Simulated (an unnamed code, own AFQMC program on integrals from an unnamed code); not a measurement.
# CHSi+ (singlet): AFQMC on the coupled-cluster ladder, cc-pVDZ, part 2 of 3

unnamed code, Gaussian basis, and an in-house AFQMC program on its integrals; all values are calculated; cc-pVDZ, frozen cores.

## Step 15: PBE0 (unrestricted)

Contents of in.yaml:

```yaml
crystal:
  periodic: [false, false, false]
  atoms:
    - {symbol: Si, position_ang: [0.000000, 0.000000, 1.481442]}
    - {symbol: C, position_ang: [0.000000, 0.000000, -0.201009]}
    - {symbol: H, position_ang: [0.000000, 0.000000, -1.280432]}
basis:
  gaussian: {orbitals: def2-TZVP}
total_charge: 1
magnetization: {spin_polarized: true, initial_magnetization: 0}
hamiltonian: {xc: {name: PBE0}}
output: {orbitals: {seedname: orbitals}}
```

Launch:

```console
dft run in.yaml --threads 1 --pin off --events-out ev --progress --plain --max-ram 8192MiB --backend cpu
```

The log of the run (excerpt; [...] marks lines left out):

```text
Functional definition: PBE0
  name "PBE0"
  cite "Adamo & Barone, J. Chem. Phys. 110, 6158 (1999) doi:10.1063/1.478522"
  cite "Perdew, Burke & Ernzerhof, Phys. Rev. Lett. 77, 3865 (1996) doi:10.1103/PhysRevLett.77.3865"
  parent pbe
[...]
492 factors; their error is unknown
[...]
mean field -8913.26659489 eV, -327.5565057331 hartree, gradient 2.7e-5 eV, S^2 1.005780; 10 other end points of the search recorded, 0 dependent functions left out
reference -8913.26661759 eV, -327.5565065673 hartree; 10, 10 occupied and 64, 64 virtual orbitals, 492 factors
Total energy: -8913.26661759 eV, -327.5565065673 hartree
```

Wall time 6 s (1 thread of AMD EPYC 7R13 (Zen 3), shared host); peak memory 1.6 GiB.

From the report: ⟨S²⟩ of the determinant 1.006 (pure singlet: 0.00). The determinant is far from a pure spin state, so its energy mixes those of several spin states (harmless only where they are near-degenerate, as at dissociation).

## Step 16: B3LYP (unrestricted)

Edit in.yaml of step 15 so:

```diff
@@ -10,3 +10,2 @@
 magnetization: {spin_polarized: true, initial_magnetization: 0}
-hamiltonian: {xc: {name: PBE0}}
-output: {orbitals: {seedname: orbitals}}
+hamiltonian: {xc: {name: B3LYP}}
```

Same command.

The log of the run (excerpt; [...] marks lines left out):

```text
Functional definition: B3LYP
  name "B3LYP"
  cite "Stephens, Devlin, Chabalowski & Frisch, J. Phys. Chem. 98, 11623 (1994) doi:10.1021/j100096a001"
  cite "Becke, Phys. Rev. A 38, 3098 (1988) doi:10.1103/PhysRevA.38.3098"
  cite "Lee, Yang & Parr, Phys. Rev. B 37, 785 (1988) doi:10.1103/PhysRevB.37.785"
  cite "Vosko, Wilk & Nusair, Can. J. Phys. 58, 1200 (1980) doi:10.1139/p80-159"
[...]
485 factors; their error is unknown
[...]
mean field -8918.61960632 eV, -327.7532252746 hartree, gradient 2.5e-5 eV, S^2 1.004118; 11 other end points of the search recorded, 0 dependent functions left out
reference -8918.61978749 eV, -327.7532319327 hartree; 10, 10 occupied and 64, 64 virtual orbitals, 485 factors
Total energy: -8918.61978749 eV, -327.7532319327 hartree
```

Run time: 7 s. Hardware: 1 thread of AMD EPYC 7R13 (Zen 3), shared host; peak memory 1.6 GiB.

From the report: ⟨S²⟩ of the determinant 1.004 (pure singlet: 0.00). The determinant is far from a pure spin state, so its energy mixes those of several spin states (harmless only where they are near-degenerate, as at dissociation).

## Step 17: wB97M-V (unrestricted)

Edit in.yaml of step 16 so:

```diff
@@ -10,2 +10,3 @@
 magnetization: {spin_polarized: true, initial_magnetization: 0}
-hamiltonian: {xc: {name: B3LYP}}
+hamiltonian: {xc: {name: wB97M-V}}
+output: {orbitals: {seedname: orbitals}}
```

The command is unchanged.

The log of the run (excerpt; [...] marks lines left out):

```text
Functional definition: wB97M-V
  name "wB97M-V"
  cite "Mardirossian & Head-Gordon, J. Chem. Phys. 144, 214110 (2016) doi:10.1063/1.4952647"
  cite "Becke, J. Chem. Phys. 107, 8554 (1997) doi:10.1063/1.475007"
  cite "Vydrov & Van Voorhis, J. Chem. Phys. 133, 244103 (2010) doi:10.1063/1.3521275"
  # Of w^i u^j: cxij and so on, Table III.
[...]
  gx(w, u) = 1 - cx + cx01*u + cx10*w
[...]
      + integral(e_c_pw_mod_opposite_spin*gos(b97_w_opposite, b97_u_opposite)) + vv10(b, c)
476 factors; their error is unknown
112 factors; integrals over basis functions are off by at most 1.3e-4 eV
[...]
mean field -8917.06255024 eV, -327.6960045191 hartree, gradient 1.2e-5 eV, S^2 1.001871; 6 other end points of the search recorded, 0 dependent functions left out
reference -8917.06258403 eV, -327.6960057608 hartree; 10, 10 occupied and 64, 64 virtual orbitals, 476 factors
Total energy: -8917.06258403 eV, -327.6960057608 hartree
```

Wall time 15 s (1 thread of AMD EPYC 7R13 (Zen 3), shared host); peak memory 1.6 GiB.

From the report: ⟨S²⟩ of the determinant 1.002 (pure singlet: 0.00). The determinant is far from a pure spin state, so its energy mixes those of several spin states (harmless only where they are near-degenerate, as at dissociation).

## Step 18: B2PLYP (unrestricted)

Edit in.yaml of step 17 so:

```diff
@@ -10,3 +10,3 @@
 magnetization: {spin_polarized: true, initial_magnetization: 0}
-hamiltonian: {xc: {name: wB97M-V}}
-output: {orbitals: {seedname: orbitals}}
+hamiltonian: {xc: {name: B2PLYP}}
+correlation: {electrons: outside_noble_gas}
```

Launched as before.

The log of the run (excerpt; [...] marks lines left out):

```text
Functional definition: B2PLYP
  name "B2PLYP"
  cite "Grimme, J. Chem. Phys. 124, 034108 (2006) doi:10.1063/1.2148954"
  cite "Becke, Phys. Rev. A 38, 3098 (1988) doi:10.1103/PhysRevA.38.3098"
  cite "Lee, Yang & Parr, Phys. Rev. B 37, 785 (1988) doi:10.1103/PhysRevB.37.785"
[...]
466 factors; integrals over basis functions are off by at most 1.4e-3 eV
[...]
mean field -8912.25935035 eV, -327.5194901790 hartree, gradient 5.8e-6 eV, S^2 1.006541; 13 other end points of the search recorded, 0 dependent functions left out
6 core orbitals not correlated: weight in the atoms' cores, before any rotation towards them, 1.000 or more for the frozen orbitals, at most 0.000 for the correlated occupied ones
reference -8912.25946483 eV, -327.5194943861 hartree; 4, 4 occupied and 64, 64 virtual orbitals, 466 factors
second order -5.67280582 eV of doubles, -0.00000000 eV of singles
Total energy: -8913.79112240 eV, -327.5757817637 hartree
```

It took 12 s on 1 thread of AMD EPYC 7R13 (Zen 3), shared host; peak memory 1.6 GiB.

From the report: ⟨S²⟩ of the determinant 1.007 (pure singlet: 0.00). The determinant is far from a pure spin state, so its energy mixes those of several spin states (harmless only where they are near-degenerate, as at dissociation).

## Step 19: Phaseless AFQMC, CISD trial on RHF

It reads the integrals that the CCSD(T) run on this determinant wrote.

Launch:

```console
afqmc ham --method phaseless --trial cisd --walkers 4000 --populations 20 --least-time 60 --time-step 0.005 --steps-per-block 50 --equilibration-blocks 28 --max-blocks 4000 --target-error 0.00017 --factor-cut 1e-05 --seed 7301 --release-times 0.24,0.51,0.99,1.62,2.4 --release-step 0.03 --release-every 3 --taylor-order 6
```

The log of the run:

```text
orbitals 31  electrons 4 4  factors 228 of 362
reference energy -326.91324441 Eh
CCSD correlation -0.19107783 Eh in 13 cycles, weight of the determinant in the CISD state 0.8522
energy of the start -327.104319 Eh
 block  time / (1/Eh)  mean weight  energy / Eh
     1     0.250  0.9999  -327.102198
     2     0.500  1.0001  -327.103192
     3     0.750  1.0000  -327.104436
     4     1.000  0.9999  -327.105657
     5     1.250  1.0002  -327.106928
     6     1.500  0.9997  -327.107781
     7     1.750  0.9999  -327.108393
     8     2.000  0.9999  -327.109102
     9     2.250  0.9999  -327.109601
    10     2.500  1.0001  -327.110048
    11     2.750  0.9997  -327.110198
    13     3.250  0.9998  -327.109958
    15     3.750  1.0002  -327.110226
    17     4.250  1.0000  -327.110895
    19     4.750  1.0000  -327.111033
    21     5.250  1.0002  -327.110953
    23     5.750  1.0001  -327.111218
    25     6.250  1.0001  -327.112170
    27     6.750  0.9999  -327.111656
    29     7.250  1.0000  -327.111622
    31     7.750  1.0002  -327.112359
    33     8.250  1.0000  -327.111555
    35     8.750  1.0001  -327.110898
    37     9.250  0.9999  -327.111439
    39     9.750  1.0000  -327.112373
    41    10.250  1.0001  -327.111919
    43    10.750  0.9999  -327.112942
    45    11.250  0.9999  -327.113261
    47    11.750  1.0001  -327.113588
    49    12.250  0.9999  -327.113660
    51    12.750  1.0001  -327.115305
    53    13.250  1.0000  -327.115004
    55    13.750  0.9999  -327.114367
    57    14.250  0.9999  -327.114210
    59    14.750  1.0002  -327.113149
    61    15.250  1.0003  -327.112879
    63    15.750  1.0000  -327.113112
    65    16.250  0.9999  -327.114340
    67    16.750  0.9998  -327.113119
    69    17.250  0.9998  -327.115641
    71    17.750  1.0000  -327.114700
    73    18.250  1.0000  -327.115101
    75    18.750  0.9996  -327.114106
    77    19.250  0.9999  -327.113889
    79    19.750  0.9999  -327.114569
    81    20.250  0.9998  -327.114061
    83    20.750  0.9999  -327.114882
    85    21.250  0.9999  -327.114940
    87    21.750  1.0001  -327.115068
    89    22.250  1.0000  -327.115542
    91    22.750  0.9997  -327.115102
    93    23.250  1.0000  -327.114716
    95    23.750  1.0002  -327.115819
    97    24.250  1.0001  -327.114865
error from the spread of 20 populations
released: time / (1/Eh)  energy / Eh  error  mean overlap
  0.24  -327.113981  0.000154  1.0006
  0.51  -327.114311  0.000161  1.0012
  0.99  -327.114549  0.000174  1.0002
  1.62  -327.114819  0.000229  0.9981
  2.40  -327.114681  0.000202  0.9973
energy -327.113752 +/- 0.000123 Eh
```

Energy -8901.2186 ± 0.0034 eV. The run doesn't count as converged. Caveats: constraint bias not in the error; halves of the run differ.

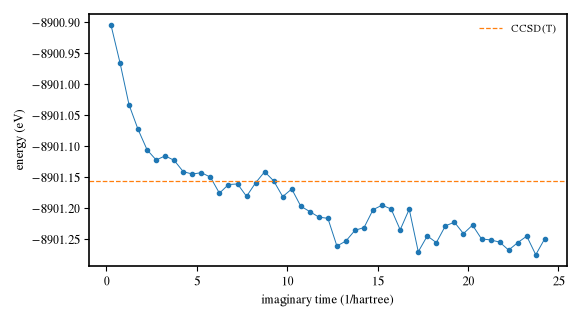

Block energies along the walk.

## Step 20: Phaseless AFQMC, CISD trial on RHF (settings varied)

It reads the integrals that the CCSD(T) run on this determinant wrote.

Launch:

```console
afqmc ham --method phaseless --trial cisd --walkers 160 --populations 1 --least-time 40 --time-step 0.02 --steps-per-block 25 --equilibration-blocks 20 --max-blocks 120 --target-error 0.00068 --factor-cut 1e-05 --seed 5737 --taylor-order 6
```

The log of the run:

```text
orbitals 31  electrons 4 4  factors 228 of 362
reference energy -326.91324441 Eh
CCSD correlation -0.19107783 Eh in 13 cycles, weight of the determinant in the CISD state 0.8522
energy of the start -327.104319 Eh
 block  time / (1/Eh)  mean weight  energy / Eh
     1     0.500  1.0016  -327.103268
     2     1.000  1.0037  -327.105002
     3     1.500  0.9982  -327.107285
     4     2.000  1.0023  -327.108096
     5     2.500  0.9939  -327.109402
     6     3.000  0.9982  -327.108329
     7     3.500  1.0009  -327.109934
     8     4.000  1.0010  -327.109522
     9     4.500  0.9958  -327.110420
    10     5.000  0.9999  -327.111660
    13     6.500  1.0052  -327.113148
    16     8.000  0.9974  -327.107302
    19     9.500  0.9999  -327.115267
    22    11.000  0.9944  -327.111327
    25    12.500  0.9947  -327.111799
    28    14.000  1.0004  -327.111242
    31    15.500  1.0057  -327.115388
    34    17.000  0.9937  -327.121397
    37    18.500  0.9988  -327.110672
    40    20.000  1.0036  -327.114636
    43    21.500  0.9901  -327.121312
    46    23.000  0.9946  -327.119954
    49    24.500  1.0046  -327.115632
    52    26.000  1.0024  -327.116942
    55    27.500  1.0042  -327.115268
    58    29.000  0.9985  -327.117567
    61    30.500  0.9974  -327.112840
    64    32.000  0.9961  -327.114545
    67    33.500  0.9965  -327.113897
    70    35.000  1.0013  -327.112699
    73    36.500  1.0034  -327.112262
    76    38.000  1.0001  -327.112980
    79    39.500  1.0071  -327.114887
    82    41.000  0.9965  -327.115211
    85    42.500  1.0013  -327.109549
    88    44.000  1.0006  -327.116930
    91    45.500  0.9997  -327.123059
    94    47.000  1.0011  -327.126156
    97    48.500  1.0016  -327.118662
   100    50.000  1.0004  -327.121658
   103    51.500  0.9996  -327.118366
   106    53.000  0.9988  -327.118409
   109    54.500  1.0016  -327.110965
   112    56.000  0.9998  -327.117290
   115    57.500  1.0017  -327.110281
   118    59.000  1.0015  -327.116178
blocks merged  error / Eh  count
     1  0.000419  100
     2  0.000518  50
     4  0.000659  25
     8  0.000885  12
energy -327.115541 +/- 0.000659 Eh
```

Energy -8901.2673 ± 0.0179 eV. The run doesn't count as converged. Caveats: constraint bias not in the error; error not settled. The error still grows with block length (0.0141 to 0.0241 eV), so the bar may be too small.

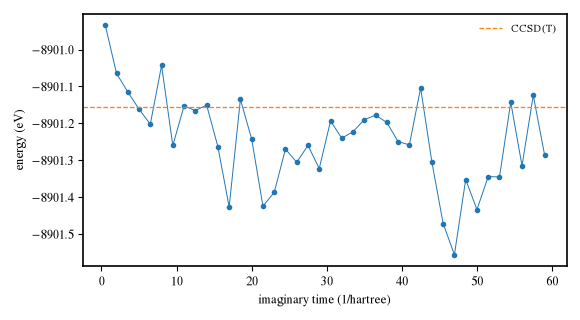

Block energies along the walk.

## Step 21: UHF

Edit in.yaml of step 18 so:

```diff
@@ -7,6 +7,6 @@
 basis:
-  gaussian: {orbitals: def2-TZVP}
+  gaussian: {orbitals: cc-pVDZ}
 total_charge: 1
 magnetization: {spin_polarized: true, initial_magnetization: 0}
-hamiltonian: {xc: {name: B2PLYP}}
-correlation: {electrons: outside_noble_gas}
+hamiltonian: {xc: hf}
+output: {orbitals: {seedname: orbitals}}
```

Launch:

```console
dft run in.yaml --threads 1 --pin off --events-out ev --progress --plain --max-ram 24576MiB --backend cuda --devices 0, --max-vram 18GiB
```

The log of the run (excerpt; [...] marks lines left out):

```text
Functional definition: HF
  name "HF"
  cite "Fock, Z. Phys. 61, 126 (1930) doi:10.1007/BF01340294"
  parent pbe
[...]
362 factors; integrals over basis functions are off by at most 9.4e-4 eV
[...]
mean field -8897.06180703 eV, -326.9609907632 hartree, gradient 1.2e-5 eV, S^2 1.007833; 6 other end points of the search recorded, 0 dependent functions left out
reference -8897.06180703 eV, -326.9609907632 hartree; 10, 10 occupied and 27, 27 virtual orbitals, 362 factors
Total energy: -8897.06180703 eV, -326.9609907632 hartree
```

Run time: 2.6 s. Hardware: 1 × NVIDIA H100 80GB HBM3 with 1 thread of AMD EPYC 7R13 (Zen 3), shared host; peak host memory 1.6 GiB.

From the report: ⟨S²⟩ of the determinant 1.008 (pure singlet: 0.00). The determinant is far from a pure spin state, so its energy mixes those of several spin states (harmless only where they are near-degenerate, as at dissociation).

## Step 22: CCSD(T) on UHF

Edit in.yaml of step 21 so:

```diff
@@ -10,3 +10,2 @@
 magnetization: {spin_polarized: true, initial_magnetization: 0}
-hamiltonian: {xc: hf}
-output: {orbitals: {seedname: orbitals}}
+correlation: {method: ccsd_t, electrons: outside_noble_gas, hamiltonian_folder: ham}
```

Launched as before.

The log of the run (excerpt; [...] marks lines left out):

```text
Functional definition: HF
  name "HF"
  cite "Fock, Z. Phys. 61, 126 (1930) doi:10.1007/BF01340294"
  parent pbe
[...]
362 factors; integrals over basis functions are off by at most 9.4e-4 eV
[...]
mean field -8897.06180703 eV, -326.9609907632 hartree, gradient 2.1e-6 eV, S^2 1.007833; 17 other end points of the search recorded, 0 dependent functions left out
determinant -8897.06180703 eV, -326.9609907632 hartree, with singles and doubles -8901.82105944 eV, -327.1358900635 hartree
[...]
second order -3.74029870 eV of doubles, -0.00000000 eV of singles
cycle   1  -4.76114556 eV  change   -1.9e-3 eV  update   5.2e-3
[...]
cycle   9  -4.78164827 eV  change    1.5e-6 eV  update   1.0e-5
perturbative correction -0.21338772 eV, -0.0078418542 hartree
WARN: the results are in doubt because among natural orbitals full CI differs from the method by +1.138 eV
Total energy: -8902.05684303 eV, -327.1445549504 hartree
In doubt: among natural orbitals full CI differs from the method by +1.138 eV
```

Wall time 10 s (1 × NVIDIA H100 80GB HBM3 with 1 thread of AMD EPYC 7R13 (Zen 3), shared host); peak host memory 1.6 GiB.

From the report: ⟨S²⟩ of the determinant 1.008 (pure singlet: 0.00); correlation -4.9950 eV; T1 0.014; largest double amplitude 0.17. The determinant is far from a pure spin state, so its energy mixes those of several spin states (harmless only where they are near-degenerate, as at dissociation). Mind the lines of doubt at the end of the log.

This run also writes the integrals to the folder ham.

## Step 23: CCSDT(Q) on UHF

Edit in.yaml of step 22 so:

```diff
@@ -10,2 +10,2 @@
 magnetization: {spin_polarized: true, initial_magnetization: 0}
-correlation: {method: ccsd_t, electrons: outside_noble_gas, hamiltonian_folder: ham}
+correlation: {method: ccsdt_q, electrons: outside_noble_gas}
```

The command is unchanged.

The log of the run (excerpt; [...] marks lines left out):

```text
Functional definition: HF
  name "HF"
  cite "Fock, Z. Phys. 61, 126 (1930) doi:10.1007/BF01340294"
  parent pbe
[...]
660 factors; integrals over basis functions are off by at most 1.5e-7 eV
[...]
mean field -8897.06184603 eV, -326.9609921964 hartree, gradient 1.8e-6 eV, S^2 1.007833; 17 other end points of the search recorded, 0 dependent functions left out
determinant -8897.06184603 eV, -326.9609921964 hartree, with singles and doubles -8901.82110777 eV, -327.1358918395 hartree
[...]
second order -3.74031435 eV of doubles, -0.00000000 eV of singles
cycle   1  -4.39770612 eV  change   -6.6e-1 eV  update   7.8e-2
[...]
cycle  26  -5.29159241 eV  change   -8.3e-8 eV  update   8.9e-8
perturbative correction -0.06908348 eV, -0.0025387711 hartree
WARN: the results are in doubt because among natural orbitals full CI differs from the method by +1.214 eV
Total energy: -8902.42252192 eV, -327.1579934017 hartree
In doubt: among natural orbitals full CI differs from the method by +1.214 eV
```

Wall time 17 s (1 × NVIDIA H100 80GB HBM3 with 1 thread of AMD EPYC 7R13 (Zen 3), shared host); peak host memory 1.6 GiB.

From the report: ⟨S²⟩ of the determinant 1.008 (pure singlet: 0.00); correlation -5.3607 eV; T1 0.012; largest double amplitude 0.70. The determinant is far from a pure spin state, so its energy mixes those of several spin states (harmless only where they are near-degenerate, as at dissociation). The program marks this result as in doubt; its last lines say why.

## Step 24: CCSDTQ on UHF

Edit in.yaml of step 23 so:

```diff
@@ -10,2 +10,2 @@
 magnetization: {spin_polarized: true, initial_magnetization: 0}
-correlation: {method: ccsdt_q, electrons: outside_noble_gas}
+correlation: {method: ccsdtq, electrons: outside_noble_gas}
```

The command is unchanged.

The log of the run (excerpt; [...] marks lines left out):

```text
Functional definition: HF
  name "HF"
  cite "Fock, Z. Phys. 61, 126 (1930) doi:10.1007/BF01340294"
  parent pbe
[...]
660 factors; integrals over basis functions are off by at most 1.5e-7 eV
[...]
mean field -8897.06184603 eV, -326.9609921964 hartree, gradient 1.8e-6 eV, S^2 1.007833; 17 other end points of the search recorded, 0 dependent functions left out
determinant -8897.06184603 eV, -326.9609921964 hartree, with singles and doubles -8901.82110777 eV, -327.1358918395 hartree
[...]
reference -8897.06184603 eV, -326.9609921964 hartree; 4, 4 occupied and 27, 27 virtual orbitals, 660 factors
second order -3.74031435 eV of doubles, -0.00000000 eV of singles
cycle   1  -4.39770612 eV  change   -6.6e-1 eV  update   7.8e-2
[...]
cycle  27  -5.34686649 eV  change   -7.3e-8 eV  update   2.4e-7
WARN: the results are in doubt because among natural orbitals full CI differs from the method by +1.212 eV
Total energy: -8902.40871252 eV, -327.1574859156 hartree
In doubt: among natural orbitals full CI differs from the method by +1.212 eV
```

Run time: 24 s. Hardware: 1 × NVIDIA H100 80GB HBM3 with 1 thread of AMD EPYC 7R13 (Zen 3), shared host; peak host memory 1.6 GiB.

From the report: ⟨S²⟩ of the determinant 1.008 (pure singlet: 0.00); correlation -5.3469 eV; T1 0.012; largest double amplitude 0.77. The determinant is far from a pure spin state, so its energy mixes those of several spin states (harmless only where they are near-degenerate, as at dissociation). Mind the lines of doubt at the end of the log.

(Continued in part 3 of 3.)
